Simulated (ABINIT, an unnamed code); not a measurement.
# SiC (Moissanite 3C): zone-centre phonons

Which modes does SiC (Moissanite 3C) have at the zone centre?

Program: ABINIT 10.8.3. Level of theory: DFT PBEsol, scalar-relativistic, plane waves, PseudoDojo norm-conserving pseudopotentials. Results are calculated unless marked as measured.

**What experiment says.**

For SiC, 3C polytype (zincblende) (single crystals from silicon oxide and carbon black reaction at 2800 K, annealed in air), “On melting of silicon carbide under pressure” (2012, arxiv:1210.3244) quotes earlier work: lattice constant a (a of cubic 3C-SiC starting crystals) 4.357 Å [Starting-material characterisation; no method, uncertainty or temperature given].

“Infrared properties of SiC particles” (1999, arxiv:astro-ph/9903031) quotes from earlier work for SiC, 3C (beta, cubic zinc blende) (literature average; scatter up to 0.2): ε∞ (high-frequency dielectric constant) 6.49 [average of published experimental values; polytype label garbled in the row, 3C inferred …].

“Role of Spin, Phonon and Plasmon Dynamics on Ferromagnetism in Cr doped 3C-SiC” (2018, arxiv:1810.03146) reports for SiC, 3C zinc blende, by Raman scattering, 488 nm (undoped polycrystalline, with stacking faults): Raman mode (TO at Gamma) 796 cm⁻¹ [overlaps with a disorder-induced band at 789 cm-1; sample has stacking faults …].

For SiC, 3C (zinc blende) (high-purity CVD 3C-SiC wafer, 292 K), “Optical properties of silicon carbide for astrophysical applications I. New laboratory infrared reflectance spectra and optical constants” (2008, arxiv:0803.1210) gives, by FTIR reflectance, classical dispersion analysis: infrared mode (TO at Gamma) about 797.5 cm⁻¹ [TO position from reflectance band and dispersion fit; imperfect surface polish].

### 1. Starting point

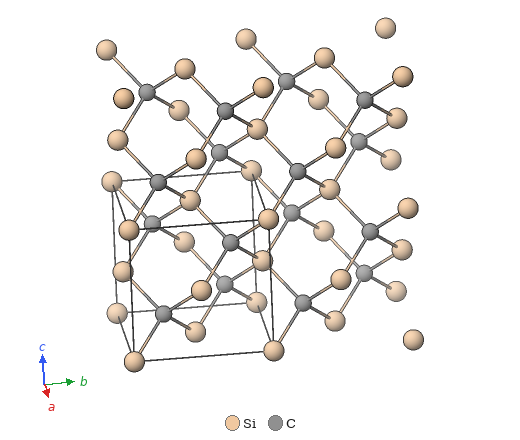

Start, viewed slightly off an axis; silicon light orange, carbon grey. 1×2×2 cells are drawn. This picture shows the conventional cell, with its axes. Bonds to atoms that aren't drawn are left out. Some periodic images of atoms are drawn too.

### 2. Relaxation

The harmonic expansion starts where the forces on the atoms vanish, and stress shifts the frequencies, so cell and atoms are relaxed with tight thresholds.

The starting cell comes from a relaxation made beforehand in the unnamed code (PBEsol, PseudoDojo NC).

The input, relax.abi:

```
# relaxation
ionmov 2
optcell 2
ecutsm 0.5
dilatmx 1.08
ntime 40
tolmxf 2.0d-06
tolvrs 1.0d-14
prtwf 0
prtden 0
chksymtnons 0

# basis, mesh and filling
ecut 37.0
ngkpt 10 10 10
nshiftk 1
shiftk 0.0 0.0 0.0
istwfk *1
occopt 1
nband 4
nstep 100
diemac 9.0
prtebands 0
prtgsr 0
useylm 1

# cell and atoms
acell 3*1.0 Angstrom
rprim 
    0.0 2.178773289 2.178773289
    2.178773289 0.0 2.178773289
    2.178773289 2.178773289 0.0
ntypat 2
znucl 14 6
natom 2
typat 1 2
xred 
    0.0 0.0 0.0
    0.25 0.25 0.25
pp_dirpath "./pseudo"
pseudos "Si.upf, C.upf"
```

The run is started by

```
$ OMP_NUM_THREADS=1 mpirun -n 8 abinit relax.abi > relax.log
```

Numbers of over 12 decimals in the logs are rounded to 6 here.

relax.abo, the main output file:

```text
[banners, grids, parts of the stress and lines that vanish by symmetry left out]
- input  file    -> relax.abi
- output file    -> relax.abo
- root for input  files -> relaxi
[...]
Symmetries : space group F-4 3 m (#216); Bravais cF (face-center cubic)
[...]
mpw =        1917          nfft =       46656          nkpt =          47
[...]
== DATASET  1 ==================================================================
[...]
cutoff_energies: {ecut:  37.0, pawecutdg:  -1.0, }
[...]
ETOT  1  -10.162591058158    -1.016E+01 2.448E-01 4.601E+02
 ETOT  2  -10.219758849364    -5.717E-02 8.373E-05 2.019E+02
 ETOT  3  -10.255873526531    -3.611E-02 5.884E-04 5.281E-01
 ETOT  4  -10.255953533956    -8.001E-05 9.981E-07 8.373E-03
 ETOT  5  -10.255954478160    -9.442E-07 1.581E-08 1.300E-04
[...]
At SCF step   11       vres2   =  8.93E-16 < tolvrs=  1.00E-14 =>converged.
[...]
sigma(1 1)=  2.65237651E-07  sigma(3 2)=  0.00000000E+00
  sigma(2 2)=  2.65237651E-07  sigma(3 1)=  0.00000000E+00
  sigma(3 3)=  2.65237651E-07  sigma(2 1)=  0.00000000E+00
[...]
convergence: {deltae:  1.847E-13, res2:  8.931E-16, residm:  1.036E-19, diffor: null, }
etotal    :  -1.02559545E+01
[...]
ETOT  1  -10.255954495914    -1.026E+01 1.229E-11 6.668E-06
[...]
At SCF step    6       vres2   =  2.21E-15 < tolvrs=  1.00E-14 =>converged.
[...]
sigma(1 1)=  8.59025315E-08  sigma(3 2)=  0.00000000E+00
  sigma(2 2)=  8.59025315E-08  sigma(3 1)=  0.00000000E+00
  sigma(3 3)=  8.59025315E-08  sigma(2 1)=  0.00000000E+00
[...]
convergence: {deltae:  5.151E-14, res2:  2.210E-15, residm:  1.690E-18, diffor: null, }
etotal    :  -1.02559545E+01
[...]
ETOT  1  -10.255954496821    -1.026E+01 3.051E-12 1.530E-06
[...]
ETOT  5  -10.255954497069    -1.545E-13 3.838E-17 1.535E-13
 ETOT  6  -10.255954497070    -1.776E-13 3.928E-19 5.104E-16
 At SCF step    6       vres2   =  5.10E-16 < tolvrs=  1.00E-14 =>converged.
[...]
sigma(1 1)=  2.27437539E-11  sigma(3 2)=  0.00000000E+00
  sigma(2 2)=  2.27437531E-11  sigma(3 1)=  0.00000000E+00
  sigma(3 3)=  2.27437522E-11  sigma(2 1)=  0.00000000E+00
[...]
convergence: {deltae: -1.776E-13, res2:  5.104E-16, residm:  3.928E-19, diffor: null, }
etotal    :  -1.02559545E+01
[...]
At Broyd/MD step   3, gradients are converged :
[...]
sigma(1 1)=  2.27437539E-11  sigma(3 2)=  0.00000000E+00
  sigma(2 2)=  2.27437531E-11  sigma(3 1)=  0.00000000E+00
  sigma(3 3)=  2.27437522E-11  sigma(2 1)=  0.00000000E+00
[...]
- sigma(1 1)=  6.69144343E-07  sigma(3 2)=  0.00000000E+00
- sigma(2 2)=  6.69144317E-07  sigma(3 1)=  0.00000000E+00
- sigma(3 3)=  6.69144292E-07  sigma(2 1)=  0.00000000E+00
[...]
fcart     -0.0000000000E+00 -0.0000000000E+00 -0.0000000000E+00
           strten      2.2743753929E-11  2.2743753061E-11  2.2743752194E-11
================================================================================

[key lines of the parts left out:]
pressure_GPa:  -6.6914E-07
Total energy (etotal) [Ha]= -1.02559544970696E+01
```

Run time: 9.7 s. Hardware: 8 MPI ranks of Arm Neoverse N1, shared host.

Little changed from the start: no atom moved by 0.005 Å and no cell edge by 0.1 %.

Read from the output:

```
volume per atom : 10.34 Å³
pressure        : -6.69e-7 GPa
```

### 3. Ground state

First-order wavefunctions inherit every error of the ground state, hence the very tight tolvrs.

The input, gs.abi:

```
# ground state
tolvrs 1.0d-16
prtden 1
prtwf 1

# basis, mesh and filling
ecut 37.0
ngkpt 10 10 10
nshiftk 1
shiftk 0.0 0.0 0.0
istwfk *1
occopt 1
nband 4
nstep 100
diemac 9.0
prtebands 0
prtgsr 0
useylm 1

# cell and atoms
acell 3*1.0 Angstrom
rprim 
    0.0 2.17874765 2.17874765
    2.17874765 0.0 2.17874765
    2.17874765 2.17874765 0.0
ntypat 2
znucl 14 6
natom 2
typat 1 2
xred 
    0.0 0.0 0.0
    0.25 0.25 0.25
pp_dirpath "./pseudo"
pseudos "Si.upf, C.upf"
```

The run is started by

```
$ OMP_NUM_THREADS=1 mpirun -n 8 abinit gs.abi > gs.log
```

gs.abo, the main output file:

```text
[banners, grids, parts of the stress and lines that vanish by symmetry left out]
- input  file    -> gs.abi
- output file    -> gs.abo
- root for input  files -> gsi
[...]
Symmetries : space group F-4 3 m (#216); Bravais cF (face-center cubic)
[...]
mpw =        1524          nfft =       32768          nkpt =          47
[...]
== DATASET  1 ==================================================================
[...]
cutoff_energies: {ecut:  37.0, pawecutdg:  -1.0, }
[...]
ETOT  1  -10.170508278485    -1.017E+01 2.121E-01 3.118E+02
 ETOT  2  -10.222933783931    -5.243E-02 4.871E-05 1.290E+02
 ETOT  3  -10.255852710117    -3.292E-02 5.472E-04 5.432E-01
 ETOT  4  -10.255967917506    -1.152E-04 1.227E-06 5.512E-03
 ETOT  5  -10.255968775852    -8.583E-07 1.810E-08 1.950E-04
[...]
ETOT 10  -10.255968817798     3.464E-13 6.932E-18 4.124E-14
 ETOT 11  -10.255968817798    -7.638E-14 1.403E-19 7.556E-17
 At SCF step   11       vres2   =  7.56E-17 < tolvrs=  1.00E-16 =>converged.
[...]
sigma(1 1)=  1.04712064E-05  sigma(3 2)=  0.00000000E+00
  sigma(2 2)=  1.04712064E-05  sigma(3 1)=  0.00000000E+00
  sigma(3 3)=  1.04712064E-05  sigma(2 1)=  0.00000000E+00
[...]
convergence: {deltae: -7.638E-14, res2:  7.556E-17, residm:  1.403E-19, diffor: null, }
etotal    :  -1.02559688E+01
[...]
sigma(1 1)=  1.04712064E-05  sigma(3 2)=  0.00000000E+00
  sigma(2 2)=  1.04712064E-05  sigma(3 1)=  0.00000000E+00
  sigma(3 3)=  1.04712064E-05  sigma(2 1)=  0.00000000E+00
[...]
- sigma(1 1)=  3.08073528E-01  sigma(3 2)=  0.00000000E+00
- sigma(2 2)=  3.08073528E-01  sigma(3 1)=  0.00000000E+00
- sigma(3 3)=  3.08073528E-01  sigma(2 1)=  0.00000000E+00
[...]
fcart     -0.0000000000E+00 -0.0000000000E+00 -0.0000000000E+00
           strten      1.0471206379E-05  1.0471206379E-05  1.0471206379E-05
================================================================================

[key lines of the parts left out:]
pressure_GPa:  -3.0807E-01
```

Elapsed: 4.3 s, on 8 MPI ranks.

This step gave:

| Quantity | Value |
| --- | --- |
| pressure | -0.3081 GPa |

The cell stands at -0.31 GPa: the relaxation ran with a smoothed cutoff, and the difference is a stress of the finite basis.

### 4. Zone-centre response

The derivative of the wavefunctions by k comes first, since the response to a field is built on it; then the field and the displacements that symmetry doesn't supply are solved at q = 0.

The input, dfpt_gamma.abi:

```
ndtset 2

# common to the responses
getwfk_filepath "gso_WFK"
kptopt 2
nqpt 1
qpt 0.0 0.0 0.0

# d/dk
rfelfd1 2
rfdir1 1 1 1
iscf1 -3
tolwfr1 1.0d-20

# displacements, field
rfphon2 1
rfatpol2 1 2
rfdir2 1 1 1
rfelfd2 3
getddk2 1
tolvrs2 1.0d-10
prtwf2 0

# basis, mesh and filling
ecut 37.0
ngkpt 10 10 10
nshiftk 1
shiftk 0.0 0.0 0.0
istwfk *1
occopt 1
nband 4
nstep 100
diemac 9.0
prtebands 0
prtgsr 0
useylm 1

# cell and atoms
acell 3*1.0 Angstrom
rprim 
    0.0 2.17874765 2.17874765
    2.17874765 0.0 2.17874765
    2.17874765 2.17874765 0.0
ntypat 2
znucl 14 6
natom 2
typat 1 2
xred 
    0.0 0.0 0.0
    0.25 0.25 0.25
pp_dirpath "./pseudo"
pseudos "Si.upf, C.upf"
```

The run is started by

```
$ OMP_NUM_THREADS=1 mpirun -n 8 abinit dfpt_gamma.abi > dfpt_gamma.log
```

dfpt_gamma.abo, the main output file:

```text
[banners, grids, parts of the stress and lines that vanish by symmetry left out]
- input  file    -> dfpt_gamma.abi
- output file    -> dfpt_gamma.abo
- root for input  files -> dfpt_gammai
[...]
DATASET    1 : space group F-4 3 m (#216); Bravais cF (face-center cubic)
[...]
nfft =       32768          nkpt =         504
[...]
DATASET    2 : space group F-4 3 m (#216); Bravais cF (face-center cubic)
[...]
nfft =       32768          nkpt =         504
[...]
== DATASET  1 ==================================================================
[...]
cutoff_energies: {ecut:  37.0, pawecutdg:  -1.0, }
[...]
-  6.00000   4.00000  180301                  znucl, zion, pspdat
[...]
Perturbation : derivative vs k along direction   1
[...]
-ETOT  1  -13.739902880053     -1.374E+01 3.250E-01 0.000E+00
 ETOT  2  -13.785183302158     -4.528E-02 4.038E-03 0.000E+00
 ETOT  3  -13.785498404925     -3.151E-04 2.957E-05 0.000E+00
 ETOT  4  -13.785501307851     -2.903E-06 4.891E-07 0.000E+00
 ETOT  5  -13.785501338328     -3.048E-08 4.180E-09 0.000E+00
[...]
At SCF step   12   max residual=  9.99E-21 < tolwfr=  1.00E-20 =>converged.
[...]
Perturbation : derivative vs k along direction   2
[...]
-ETOT  1  -13.739922900285     -1.374E+01 3.250E-01 0.000E+00
[...]
At SCF step   12   max residual=  9.99E-21 < tolwfr=  1.00E-20 =>converged.
[...]
Perturbation : derivative vs k along direction   3
[...]
-ETOT  1  -13.739903021886     -1.374E+01 3.250E-01 0.000E+00
[...]
At SCF step   12   max residual=  9.94E-21 < tolwfr=  1.00E-20 =>converged.
[...]
1        1       1.9715274248   -0.0000000000
     1        2       0.9857637124    0.0000000000
     1        3       0.9857637124   -0.0000000000
     2        1       0.9857637124    0.0000000000
     2        2       1.9715274248   -0.0000000000
     2        3       0.9857637124   -0.0000000000
     3        1       0.9857637124   -0.0000000000
     3        2       0.9857637124   -0.0000000000
     3        3       1.9715274248   -0.0000000000
[...]
== DATASET  2 ==================================================================
[...]
cutoff_energies: {ecut:  37.0, pawecutdg:  -1.0, }
[...]
Perturbation : displacement of atom   1   along direction   1
[...]
-ETOT  1   6.817450     -4.411E+01 4.578E-01 2.650E+02
[...]
At SCF step    9       vres2   =  4.54E-13 < tolvrs=  1.00E-10 =>converged.
[...]
Perturbation : displacement of atom   2   along direction   1
[...]
-ETOT  1   8.643220     -5.553E+02 1.584E+00 4.288E+03
[...]
At SCF step    9       vres2   =  6.64E-11 < tolvrs=  1.00E-10 =>converged.
[...]
Perturbation : homogeneous electric field along direction   1
[...]
-ETOT  1  -114.86917014264     -1.149E+02 5.227E+00 7.506E+03
[...]
ETOT  8  -117.55615940958     -9.101E-11 1.813E-12 1.485E-09
 ETOT  9  -117.55615940958     -2.984E-13 2.269E-14 2.103E-11
 At SCF step    9       vres2   =  2.10E-11 < tolvrs=  1.00E-10 =>converged.
[...]
Effective charge tensors after
[...]
Dielectric tensor, in cartesian coordinates,
[...]
1    4   1    4         7.0589652045        -0.0000000000
   1    4   2    4        -0.0000000000        -0.0000000000
   1    4   3    4        -0.0000000000        -0.0000000000
   2    4   1    4        -0.0000000000        -0.0000000000
   2    4   2    4         7.0589652045        -0.0000000000
   2    4   3    4        -0.0000000000        -0.0000000000
   3    4   1    4        -0.0000000000        -0.0000000000
   3    4   2    4        -0.0000000000        -0.0000000000
   3    4   3    4         7.0589652045        -0.0000000000
  Effective charges, in cartesian coordinates,
[...]
1    1   1    4         2.7052320324         0.0000000000
   2    1   1    4        -0.0000000000         0.0000000000
   3    1   1    4         0.0000000000         0.0000000000
   1    2   1    4        -2.7052320324         0.0000000000
   2    2   1    4         0.0000000000         0.0000000000
[...]
Effective charges, in cartesian coordinates,
[...]
2    4   1    2         0.0000000000         0.0000000000
   3    4   1    2         0.0000000000         0.0000000000
   1    4   2    2         0.0000000000         0.0000000000
   2    4   2    2        -2.7052320478         0.0000000000
   3    4   2    2         0.0000000000         0.0000000000
   1    4   3    2         0.0000000000         0.0000000000
   2    4   3    2         0.0000000000         0.0000000000
   3    4   3    2        -2.7052320478         0.0000000000
  Phonon wavevector (reduced coordinates) :  0.00000  0.00000  0.00000
 Phonon energies in Hartree :
[...]
Phonon frequencies in cm-1    :
-  0.000000E+00  0.000000E+00  0.000000E+00  7.886607E+02  7.886607E+02
-  7.886607E+02
  Phonon at Gamma, with non-analyticity in the
[...]
Phonon energies in Hartree :
[...]
Phonon frequencies in cm-1    :
-  0.000000E+00  0.000000E+00  0.000000E+00  7.886607E+02  7.886607E+02
-  9.566252E+02
  Phonon at Gamma, with non-analyticity in the
[...]
Phonon energies in Hartree :
[...]
Phonon frequencies in cm-1    :
-  0.000000E+00  0.000000E+00  0.000000E+00  7.886607E+02  7.886607E+02
-  9.566252E+02
  Phonon at Gamma, with non-analyticity in the
[...]
Phonon energies in Hartree :
[...]
Phonon frequencies in cm-1    :
-  0.000000E+00  0.000000E+00  0.000000E+00  7.886607E+02  7.886607E+02
-  9.566252E+02
[...]
fcart2     0.0000000000E+00  0.0000000000E+00  0.0000000000E+00
           strten2     0.0000000000E+00  0.0000000000E+00  0.0000000000E+00
================================================================================
```

Elapsed: 1.9 min, on 8 MPI ranks.

This step gave:

```
highest optical zone-centre mode (no LO-TO term) : 788.7 cm⁻¹
lowest optical zone-centre mode                  : 788.7 cm⁻¹
mean high-frequency dielectric constant          : 7.059
largest Born charge in size (third of the trace) : 2.705 e
```

Born charge (rows field, columns displacement), after the sum rule (e), principal values of the symmetric part by kind of site:

| atom | atoms with these values | low | middle | high | mean |
| --- | --- | --- | --- | --- | --- |
| Si1 | 1 | 2.71 | 2.71 | 2.71 | 2.71 |
| C2 | 1 | -2.71 | -2.71 | -2.71 | -2.71 |

In full for C2:

```
-2.71  0.00  0.00
 0.00 -2.71  0.00
 0.00  0.00 -2.71
```

High-frequency dielectric tensor:

```
7.06 0.00 0.00
0.00 7.06 0.00
0.00 0.00 7.06
```

(Part 1 of 4 ends here.)

[Host names and launcher messages were left out of these logs when they were recorded.]

[Logs are printed without paths, hosts, clocks, repeated set-up lines and the standing remarks that a program may print on its own settings, such as how far it seeks lower states.]

[Hosts, paths, dates, database ids (printed as entryN), source tags and the programs' standing remarks are cut or masked in the printed files.]
